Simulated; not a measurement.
# Dielectric function of CsBr

CsBr, cubic, space group Pm3̄m (No. 221), a = 4.286 Å. The program computed the response with r²SCAN, for independent particles, on a mesh of 8 × 8 × 8 k-points with the bands interpolated in between, with Gaussian lines of 0.17 eV full width.

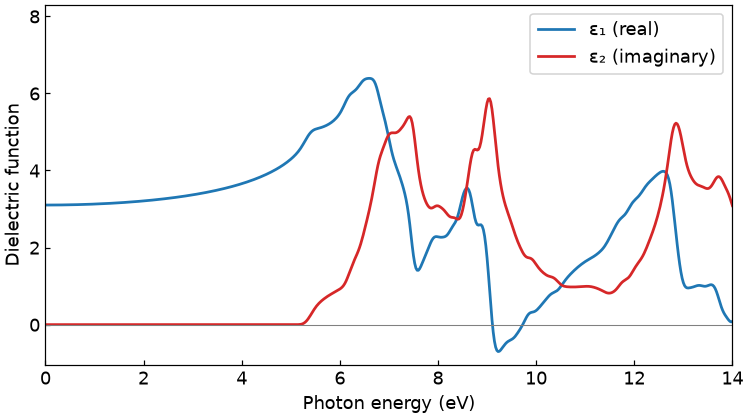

## Questions

1. What refractive index does the plot give for light well below the gap?
2. At which photon energy is ε₂ largest?

## Answers

1. √3.10 = 1.76.
2. At 9.1 eV.

The attraction between electron and hole is left out; with a gap this wide it binds excitons that shape the first part of a measured spectrum. Local fields are left out too. r²SCAN as a rule gives too small a gap, so direct absorption probably starts at a higher energy in the real crystal.

The run (SCF, optical response and bands, r2SCAN, CsBr, 2 atoms, k-mesh 5×5×5, cutoff 500 eV, dense mesh 8×8×8) took 14 s on 4 threads of Arm Neoverse V2, shared host.
